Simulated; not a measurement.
# C: geometry relaxation (part 1 of 3)

- system: C (slab, 24 atoms in the cell)
- method: DFT PBEsol, scalar-relativistic, plane waves, PAW, no spin polarisation

The structure derives from an entry of the Crystallography Open Database. It belongs to a series of runs on one base structure; here: (1 0 2) slab, atoms relaxed.

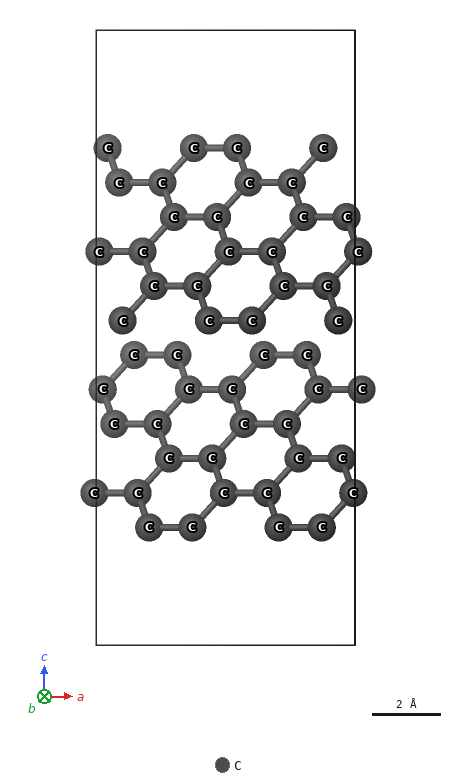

Figure 1. The structure as given in the input (ball-and-stick view of the 2 × 1 repeat of the cell, with the vacuum cut short, along the b axis). An atom can appear more than once, as a periodic image. Near neighbours in the periodic cell (some may lie outside the picture): C has 2 C at 1.42 Å; C has 3 C at 1.42 Å.

### Input file
```yaml
crystal:
  lattice:
    - [4.258800766, 0.0, 0.0]
    - [-2.129400383, 4.4352917688, 0.0]
    - [0.0, 0.0, 26.2552432013]
  atoms:
    - { symbol: C, position: [0.4101390034, 0.1536705112, 0.2856572283] }
    - { symbol: C, position: [0.7435315078, 0.1536705112, 0.2856572283] }
    - { symbol: C, position: [0.986974259, 0.3073410225, 0.3246286413] }
    - { symbol: C, position: [0.3203667634, 0.3073410225, 0.3246286413] }
    - { symbol: C, position: [0.5638095146, 0.4610115337, 0.3636000543] }
    - { symbol: C, position: [0.897202019, 0.4610115337, 0.3636000543] }
    - { symbol: C, position: [0.1406447703, 0.6146820449, 0.4025714674] }
    - { symbol: C, position: [0.4740372747, 0.6146820449, 0.4025714674] }
    - { symbol: C, position: [0.7174800259, 0.7683525561, 0.4415428804] }
    - { symbol: C, position: [0.0508725303, 0.7683525561, 0.4415428804] }
    - { symbol: C, position: [0.2943152815, 0.9220230674, 0.4805142935] }
    - { symbol: C, position: [0.6277077859, 0.9220230674, 0.4805142935] }
    - { symbol: C, position: [0.8711505371, 0.0756935786, 0.5194857065] }
    - { symbol: C, position: [0.2045430415, 0.0756935786, 0.5194857065] }
    - { symbol: C, position: [0.4479857927, 0.2293640898, 0.5584571196] }
    - { symbol: C, position: [0.7813782971, 0.2293640898, 0.5584571196] }
    - { symbol: C, position: [0.0248210483, 0.383034601, 0.5974285326] }
    - { symbol: C, position: [0.3582135527, 0.383034601, 0.5974285326] }
    - { symbol: C, position: [0.6016563039, 0.5367051123, 0.6363999457] }
    - { symbol: C, position: [0.9350488083, 0.5367051123, 0.6363999457] }
    - { symbol: C, position: [0.1784915595, 0.6903756235, 0.6753713587] }
    - { symbol: C, position: [0.5118840639, 0.6903756235, 0.6753713587] }
    - { symbol: C, position: [0.7553268152, 0.8440461347, 0.7143427717] }
    - { symbol: C, position: [0.0887193196, 0.8440461347, 0.7143427717] }
basis:
  ecutwfc: 420
kpoints:
  mp_grid: { grid: [7, 6, 1] }
hamiltonian:
  xc: pbesol
scf:
  occupations: { method: gaussian, width: 0.05 }
output:
  forces: true
  eigenvalues: true
  write_density: true
  write_potential: true
  elf: true
  volumetric_format: npy
relax:
  adjacent_minimum: "off"
  f_tol: 0.02
  max_steps: 60
efield:
  axis: 3
  dipole_correction: true
  ramp_width: 0.04
```

Run on 2 threads of Arm Neoverse V2, 24 GiB of memory available, shared host.

Command:
```bash
dft run input.yaml --threads 2 --pin off --max-ram 5120MiB --backend cpu --events-out ev --progress --plain --runs-dir out
```

### Log
```
Warning: crystal.symmetry: narrowed to the stabiliser of the k-point mesh — unitary ops 2 → 1; excluded 1 operation that carries a point of the 7×6×1 mesh (shift [0, 0, 0]) off the mesh (the run samples exactly the mesh kpoints.mp_grid names, as under crystal.symmetry.detect: false, and its converged state has the mesh's symmetry, not the crystal's; ε∞, the Born charges and the force constants of a linear response (`dielectric:` by the response, `phonons.method: dfpt`) are averaged over those of the crystal's operations that the state keeps within a tolerance, where `mesh_tensors`, `unaveraged_element` or `gamma_mean_max_change_ev_ang2` stands beside them; a row that `dielectric.field_direction` solves alone is averaged likewise, with nothing beside; a Γ-centred mesh of equal divisions is mapped onto itself by every operation and keeps the whole group, as does a half-shifted one under kpoints.further_shifts: images)
Engine: dft, aarch64-unknown-linux-gnu
Pseudopotentials: kind: paw
Pseudopotential: C, paw, valence charge 4, recommended cutoff 420 eV (normal), C.paw
Functional definition: PBEsol
  exchange = pbesol_x
  correlation = pbesol_c
Crystal: 24 atoms, lattice volume = 495.936 Å³
Basis set: ecut = 420 eV, 9639 PW (Γ), exchange–correlation on 60×72×360 points (8 copies of the dense FFT grid, shifted against one another)
Bands: 72, of which v1, the nominal top of the filled ones, is band 48 counted from 1 (47 counted from 0)
Symmetry: 1 space group operations
k-points: 22 of 42 (time reversal used)
Non-local potential: C, projectors of the file, l = 0: 2, l = 1: 2, l = 2: 1
PAW form: soft (Blöchl's): semilocal exchange-correlation on the pseudo side does not see the compensation charge
PAW frozen core: C, regenerated for the run's functional, and the local potential with it (the file was generated under x = pbe(κ = 0.804, μ = 0.2195149727645171), c = pbe(β = 0.06672455060314922))
PAW one-centre angular grid: C, 110 points (default); XC on 64 Gauss nodes
Initial density: superposition of atomic densities (neutral atoms: chi_scale 0, normalization atom), corrected by the library's trained network
Initial wavefunctions: pseudopotential atomic-orbital guess
Functional: x = pbesol(κ = 0.804, μ = 0.12345679012345678), c = pbesol(β = 0.046)
SCF iter   1: F=—  HF=-5909.566753 eV  |F-HF|=—  |Δ(HF+E_count)|=         —  Δρ=6.90e-3  dr2=2.30e-1  ethr=1.77e-3  p=0.000 e·Å  D=3.75e-11 V/Å  ΔV_dip=-0.00 eV  dr2_dipole=4.64e-8  V_vac-E_F(+/−)=6.33/6.33 eV  ⟨swp⟩=11.6  Hψ=10489  notcnv=0  defer=247
efield: sawtooth ramp at fractional position 0.9800 (placed from the atoms, in the widest stretch of the axis that holds none; the zero of the levels goes with the place), width 0.0400; the density the first Hamiltonian is built on has a dipole p = 0.000 e·Å; the dipole correction subtracts the counter field D = 3.75e-11 V/Å, which shifts the + side's vacuum level by -0.00 eV against the − side's; the planar-averaged density in the ramp window peaks in size at 1.5e-5 e/Å³
preconditioner: auto → LDOS  [insulator: Δε(μ)=0.077 eV  Ē_g=14.111 eV  σ=0.050 eV  W_gap=0.51  n_scr=86 (ndim 8)  ℏωp=16.3 eV  f_vac=0.481  D(μ)=11.21/eV (n_scr^D=78)  ε∞_Penn≈2.3  β→1.0]
SCF iter   2: F=—  HF=-5909.545943 eV  |F-HF|=—  |Δ(HF+E_count)|=   2.08e-2  Δρ=2.70e-3  dr2=6.47e-2  ethr=2.40e-4  p=-0.000 e·Å  D=-3.28e-5 V/Å  ΔV_dip=0.00 eV  dr2_dipole=3.49e-4  V_vac-E_F(+/−)=6.26/6.26 eV  ⟨swp⟩=2.6  Hψ=2657  notcnv=0  defer=378
SCF iter   3: F=—  HF=-5909.538136 eV  |F-HF|=—  |Δ(HF+E_count)|=   7.81e-3  Δρ=9.41e-4  dr2=5.09e-3  ethr=6.73e-5  p=-0.000 e·Å  D=-7.01e-5 V/Å  ΔV_dip=0.00 eV  dr2_dipole=7.17e-5  V_vac-E_F(+/−)=6.23/6.22 eV  ⟨swp⟩=2.0  Hψ=2156  notcnv=0  defer=378
SCF iter   4: F=—  HF=-5909.537757 eV  |F-HF|=—  |Δ(HF+E_count)|=   3.79e-4  Δρ=5.77e-4  dr2=2.36e-3  ethr=5.31e-6  p=-0.000 e·Å  D=-4.74e-5 V/Å  ΔV_dip=0.00 eV  dr2_dipole=1.14e-5  V_vac-E_F(+/−)=6.22/6.22 eV  ⟨swp⟩=2.0  Hψ=2206  notcnv=0  defer=378
SCF iter   5: F=—  HF=-5909.537881 eV  |F-HF|=—  |Δ(HF+E_count)|=   1.24e-4  Δρ=4.29e-4  dr2=1.95e-3  ethr=2.46e-6  p=-0.000 e·Å  D=-2.74e-5 V/Å  ΔV_dip=0.00 eV  dr2_dipole=2.01e-6  V_vac-E_F(+/−)=6.21/6.21 eV  ⟨swp⟩=2.6  Hψ=2221  notcnv=0  defer=378
SCF iter   6: F=—  HF=-5909.537757 eV  |F-HF|=—  |Δ(HF+E_count)|=   1.24e-4  Δρ=2.59e-4  dr2=7.01e-4  ethr=2.03e-6  p=-0.000 e·Å  D=-9.85e-6 V/Å  ΔV_dip=0.00 eV  dr2_dipole=2.80e-6  V_vac-E_F(+/−)=6.21/6.21 eV  ⟨swp⟩=2.5  Hψ=2030  notcnv=0  defer=378
SCF iter   7: F=—  HF=-5909.537686 eV  |F-HF|=—  |Δ(HF+E_count)|=   7.04e-5  Δρ=1.24e-4  dr2=2.05e-4  ethr=7.30e-7  p=0.000 e·Å  D=6.46e-6 V/Å  ΔV_dip=-0.00 eV  dr2_dipole=4.45e-6  V_vac-E_F(+/−)=6.20/6.20 eV  ⟨swp⟩=2.0  Hψ=1899  notcnv=0  defer=378
SCF iter   8: F=—  HF=-5909.537664 eV  |F-HF|=—  |Δ(HF+E_count)|=   2.20e-5  Δρ=3.00e-5  dr2=1.14e-5  ethr=2.14e-7  p=0.000 e·Å  D=1.22e-5 V/Å  ΔV_dip=-0.00 eV  dr2_dipole=1.41e-6  V_vac-E_F(+/−)=6.21/6.21 eV  ⟨swp⟩=2.0  Hψ=1916  notcnv=0  defer=378
SCF iter   9: F=-5909.537674 eV  HF=-5909.537672 eV  |F-HF|=2.16e-6  |Δ(HF+E_count)|=   7.24e-6  Δρ=1.33e-5  dr2=1.36e-6  ethr=1.04e-8  p=0.000 e·Å  D=1.02e-5 V/Å  ΔV_dip=-0.00 eV  dr2_dipole=1.23e-7  V_vac-E_F(+/−)=6.21/6.21 eV  ⟨swp⟩=31.5  Hψ=18342  notcnv=0
SCF 1 converged in 9 iterations: F = -5909.537674 eV  dr2 = 1.36e-6
  greatest PAW one-centre occupation: 0.674 electrons in one spin orbital (limit 2), on the C atom at site 5 (counted from 0), in its partial waves of l = 0
relax step   1: F+E_penalty+E_count = -5909.53767384 eV  Δ(F+E_penalty+E_count) = +0.000e0 eV  max|allowed force component| = 7.255e0 eV/Å  Δτ_max = 0.0000 Å  (9 SCF iters, dr2 threshold 1.00e-5 eV, accepted)
Initial density: handed on by an earlier stage of this run
Initial wavefunctions: those handed on with the density
iter 1 solved again at ethr=6.41e-4 eV; its pass at ethr=3.10e-3 eV (dr2=6.15e-1 eV) is discarded
SCF iter   1: F=—  HF=-5911.285576 eV  |F-HF|=—  |Δ(HF+E_count)|=         —  Δρ=1.05e-2  dr2=6.13e-1  ethr=6.41e-4  p=0.000 e·Å  D=1.02e-5 V/Å  ΔV_dip=-0.00 eV  dr2_dipole=4.35e-9  V_vac-E_F(+/−)=5.72/5.72 eV  ⟨swp⟩=1.0  Hψ=5487  notcnv=0  defer=375
efield: sawtooth ramp at fractional position 0.9800 (handed on by an earlier solve), width 0.0400; the density the first Hamiltonian is built on has a dipole p = 0.000 e·Å; the dipole correction subtracts the counter field D = 1.02e-5 V/Å, which shifts the + side's vacuum level by -0.00 eV against the − side's; the planar-averaged density in the ramp window peaks in size at 1.1e-7 e/Å³
preconditioner: auto → LDOS  [insulator: Δε(μ)=0.151 eV  Ē_g=14.253 eV  σ=0.050 eV  W_gap=0.95  n_scr=86 (ndim 8)  ℏωp=16.3 eV  f_vac=0.488  D(μ)=0.52/eV (n_scr^D=2)  ε∞_Penn≈2.3  β→1.0]
SCF iter   2: F=—  HF=-5911.227025 eV  |F-HF|=—  |Δ(HF+E_count)|=   5.86e-2  Δρ=7.59e-3  dr2=4.61e-1  ethr=6.39e-4  p=0.000 e·Å  D=1.24e-5 V/Å  ΔV_dip=-0.00 eV  dr2_dipole=1.07e-6  V_vac-E_F(+/−)=5.26/5.26 eV  ⟨swp⟩=3.0  Hψ=2512  notcnv=0  defer=375
SCF iter   3: F=—  HF=-5911.085160 eV  |F-HF|=—  |Δ(HF+E_count)|=   1.42e-1  Δρ=9.06e-4  dr2=1.26e-2  ethr=4.80e-4  p=0.000 e·Å  D=1.34e-5 V/Å  ΔV_dip=-0.00 eV  dr2_dipole=2.63e-7  V_vac-E_F(+/−)=5.45/5.45 eV  ⟨swp⟩=2.0  Hψ=2341  notcnv=0  defer=380
SCF iter   4: F=—  HF=-5911.084550 eV  |F-HF|=—  |Δ(HF+E_count)|=   6.09e-4  Δρ=4.47e-4  dr2=2.14e-3  ethr=1.31e-5  p=0.000 e·Å  D=2.06e-5 V/Å  ΔV_dip=-0.00 eV  dr2_dipole=4.04e-6  V_vac-E_F(+/−)=5.43/5.43 eV  ⟨swp⟩=2.0  Hψ=2450  notcnv=0  defer=381
SCF iter   5: F=—  HF=-5911.084588 eV  |F-HF|=—  |Δ(HF+E_count)|=   3.80e-5  Δρ=2.74e-4  dr2=9.06e-4  ethr=2.23e-6  p=0.000 e·Å  D=2.99e-5 V/Å  ΔV_dip=-0.00 eV  dr2_dipole=3.06e-7  V_vac-E_F(+/−)=5.41/5.41 eV  ⟨swp⟩=2.0  Hψ=1956  notcnv=0  defer=381
SCF iter   6: F=—  HF=-5911.084514 eV  |F-HF|=—  |Δ(HF+E_count)|=   7.45e-5  Δρ=1.13e-4  dr2=1.01e-4  ethr=9.44e-7  p=0.000 e·Å  D=2.60e-5 V/Å  ΔV_dip=-0.00 eV  dr2_dipole=1.60e-6  V_vac-E_F(+/−)=5.40/5.40 eV  ⟨swp⟩=2.0  Hψ=1964  notcnv=0  defer=381
SCF iter   7: F=-5911.084517 eV  HF=-5911.084519 eV  |F-HF|=2.22e-6  |Δ(HF+E_count)|=   4.90e-6  Δρ=4.14e-5  dr2=1.13e-5  ethr=1.04e-7  p=0.000 e·Å  D=1.29e-5 V/Å  ΔV_dip=-0.00 eV  dr2_dipole=4.60e-7  V_vac-E_F(+/−)=5.40/5.40 eV  ⟨swp⟩=25.8  Hψ=17207  notcnv=0
SCF 2 converged in 7 iterations: F = -5911.084517 eV  dr2 = 1.13e-5
relax step   2: F+E_penalty+E_count = -5911.08451660 eV  Δ(F+E_penalty+E_count) = -1.547e0 eV  max|allowed force component| = 3.803e0 eV/Å  Δτ_max = 0.0783 Å  (7 SCF iters, dr2 threshold 1.00e-4 eV, accepted)
iter 1 solved again at ethr=1.11e-3 eV; its pass at ethr=3.10e-3 eV (dr2=1.06e0 eV) is discarded
SCF iter   1: F=—  HF=-5911.615280 eV  |F-HF|=—  |Δ(HF+E_count)|=         —  Δρ=1.63e-2  dr2=1.05e0  ethr=1.11e-3  p=0.000 e·Å  D=1.29e-5 V/Å  ΔV_dip=-0.00 eV  dr2_dipole=1.96e-10  V_vac-E_F(+/−)=5.37/5.37 eV  ⟨swp⟩=1.0  Hψ=5816  notcnv=0  defer=374
efield: sawtooth ramp at fractional position 0.9800 (handed on by an earlier solve), width 0.0400; the density the first Hamiltonian is built on has a dipole p = 0.000 e·Å; the dipole correction subtracts the counter field D = 1.29e-5 V/Å, which shifts the + side's vacuum level by -0.00 eV against the − side's; the planar-averaged density in the ramp window peaks in size at 2.2e-7 e/Å³
preconditioner: auto → LDOS  [insulator: Δε(μ)=0.079 eV  Ē_g=14.472 eV  σ=0.050 eV  W_gap=0.74  n_scr=86 (ndim 8)  ℏωp=16.3 eV  f_vac=0.498  D(μ)=0.92/eV (n_scr^D=4)  ε∞_Penn≈2.3  β→1.0]
SCF iter   2: F=—  HF=-5911.522548 eV  |F-HF|=—  |Δ(HF+E_count)|=   9.27e-2  Δρ=1.02e-2  dr2=7.79e-1  ethr=1.10e-3  p=-0.000 e·Å  D=-3.78e-5 V/Å  ΔV_dip=0.00 eV  dr2_dipole=1.95e-7  V_vac-E_F(+/−)=4.36/4.36 eV  ⟨swp⟩=3.0  Hψ=2602  notcnv=0  defer=374
SCF iter   3: F=—  HF=-5911.221714 eV  |F-HF|=—  |Δ(HF+E_count)|=   3.01e-1  Δρ=1.23e-3  dr2=1.15e-2  ethr=8.11e-4  p=0.000 e·Å  D=4.60e-5 V/Å  ΔV_dip=-0.00 eV  dr2_dipole=4.31e-8  V_vac-E_F(+/−)=4.99/4.99 eV  ⟨swp⟩=2.0  Hψ=2816  notcnv=0  defer=390
SCF iter   4: F=—  HF=-5911.219506 eV  |F-HF|=—  |Δ(HF+E_count)|=   2.21e-3  Δρ=5.79e-4  dr2=4.15e-3  ethr=1.20e-5  p=-0.000 e·Å  D=-2.19e-5 V/Å  ΔV_dip=0.00 eV  dr2_dipole=6.87e-10  V_vac-E_F(+/−)=4.98/4.98 eV  ⟨swp⟩=2.0  Hψ=2267  notcnv=0  defer=390
SCF iter   5: F=—  HF=-5911.218551 eV  |F-HF|=—  |Δ(HF+E_count)|=   9.54e-4  Δρ=1.37e-4  dr2=7.72e-5  ethr=4.32e-6  p=-0.000 e·Å  D=-8.75e-6 V/Å  ΔV_dip=0.00 eV  dr2_dipole=6.85e-10  V_vac-E_F(+/−)=4.96/4.96 eV  ⟨swp⟩=2.5  Hψ=2346  notcnv=0  defer=390
SCF iter   6: F=-5911.218544 eV  HF=-5911.218546 eV  |F-HF|=1.92e-6  |Δ(HF+E_count)|=   4.91e-6  Δρ=3.75e-5  dr2=5.99e-6  ethr=8.04e-8  p=0.000 e·Å  D=1.92e-6 V/Å  ΔV_dip=-0.00 eV  dr2_dipole=1.07e-10  V_vac-E_F(+/−)=4.96/4.96 eV  ⟨swp⟩=27.1  Hψ=18938  notcnv=0
SCF 3 converged in 6 iterations: F = -5911.218544 eV  dr2 = 5.99e-6
  greatest PAW one-centre occupation: 0.704 electrons in one spin orbital (limit 2), on the C atom at site 1 (counted from 0), in its partial waves of l = 0
relax step   3: F+E_penalty+E_count = -5911.21854424 eV  Δ(F+E_penalty+E_count) = -1.340e-1 eV  max|allowed force component| = 5.213e0 eV/Å  Δτ_max = 0.1144 Å  (6 SCF iters, dr2 threshold 1.00e-4 eV, accepted)
iter 1 solved again at ethr=7.90e-4 eV; its pass at ethr=3.10e-3 eV (dr2=7.59e-1 eV) is discarded
SCF iter   1: F=—  HF=-5911.527022 eV  |F-HF|=—  |Δ(HF+E_count)|=         —  Δρ=1.39e-2  dr2=7.43e-1  ethr=7.90e-4  p=0.000 e·Å  D=1.92e-6 V/Å  ΔV_dip=-0.00 eV  dr2_dipole=6.51e-6  V_vac-E_F(+/−)=5.00/5.00 eV  ⟨swp⟩=1.2  Hψ=5741  notcnv=0  defer=376
efield: sawtooth ramp at fractional position 0.9800 (handed on by an earlier solve), width 0.0400; the density the first Hamiltonian is built on has a dipole p = 0.000 e·Å; the dipole correction subtracts the counter field D = 1.92e-6 V/Å, which shifts the + side's vacuum level by -0.00 eV against the − side's; the planar-averaged density in the ramp window peaks in size at 1.6e-7 e/Å³
preconditioner: auto → LDOS  [insulator: Δε(μ)=0.077 eV  Ē_g=14.049 eV  σ=0.050 eV  W_gap=0.59  n_scr=86 (ndim 8)  ℏωp=16.3 eV  f_vac=0.493  D(μ)=6.62/eV (n_scr^D=22)  ε∞_Penn≈2.4  β→1.0]
SCF iter   2: F=—  HF=-5911.418863 eV  |F-HF|=—  |Δ(HF+E_count)|=   1.08e-1  Δρ=8.32e-3  dr2=5.08e-1  ethr=7.74e-4  p=-0.000 e·Å  D=-5.70e-5 V/Å  ΔV_dip=0.00 eV  dr2_dipole=2.81e-5  V_vac-E_F(+/−)=5.17/5.17 eV  ⟨swp⟩=3.0  Hψ=2566  notcnv=0  defer=376
SCF iter   3: F=—  HF=-5911.247591 eV  |F-HF|=—  |Δ(HF+E_count)|=   1.71e-1  Δρ=1.09e-3  dr2=6.70e-3  ethr=5.29e-4  p=0.000 e·Å  D=2.11e-5 V/Å  ΔV_dip=-0.00 eV  dr2_dipole=5.32e-7  V_vac-E_F(+/−)=5.12/5.12 eV  ⟨swp⟩=2.0  Hψ=2776  notcnv=0  defer=382
SCF iter   4: F=—  HF=-5911.246521 eV  |F-HF|=—  |Δ(HF+E_count)|=   1.07e-3  Δρ=3.63e-4  dr2=1.21e-3  ethr=6.98e-6  p=0.000 e·Å  D=1.01e-5 V/Å  ΔV_dip=-0.00 eV  dr2_dipole=7.60e-7  V_vac-E_F(+/−)=5.14/5.14 eV  ⟨swp⟩=2.0  Hψ=2137  notcnv=0  defer=382
SCF iter   5: F=—  HF=-5911.246354 eV  |F-HF|=—  |Δ(HF+E_count)|=   1.67e-4  Δρ=1.28e-4  dr2=1.34e-4  ethr=1.26e-6  p=0.000 e·Å  D=1.15e-5 V/Å  ΔV_dip=-0.00 eV  dr2_dipole=1.70e-7  V_vac-E_F(+/−)=5.15/5.15 eV  ⟨swp⟩=2.0  Hψ=2006  notcnv=0  defer=382
SCF iter   6: F=-5911.246368 eV  HF=-5911.246370 eV  |F-HF|=1.97e-6  |Δ(HF+E_count)|=   1.52e-5  Δρ=4.34e-5  dr2=1.99e-5  ethr=1.04e-7  p=0.000 e·Å  D=1.43e-5 V/Å  ΔV_dip=-0.00 eV  dr2_dipole=2.94e-8  V_vac-E_F(+/−)=5.15/5.15 eV  ⟨swp⟩=23.1  Hψ=16809  notcnv=0
SCF 4 converged in 6 iterations: F = -5911.246368 eV  dr2 = 1.99e-5
  greatest PAW one-centre occupation: 0.676 electrons in one spin orbital (limit 2), on the C atom at site 3 (counted from 0), in its partial waves of l = 0
```

Run time: the PBEsol relaxation behind this (24 atoms in its input) took 7.2 min of wall time on 2 threads of Arm Neoverse V2. The machine was shared, and the program was a development build.
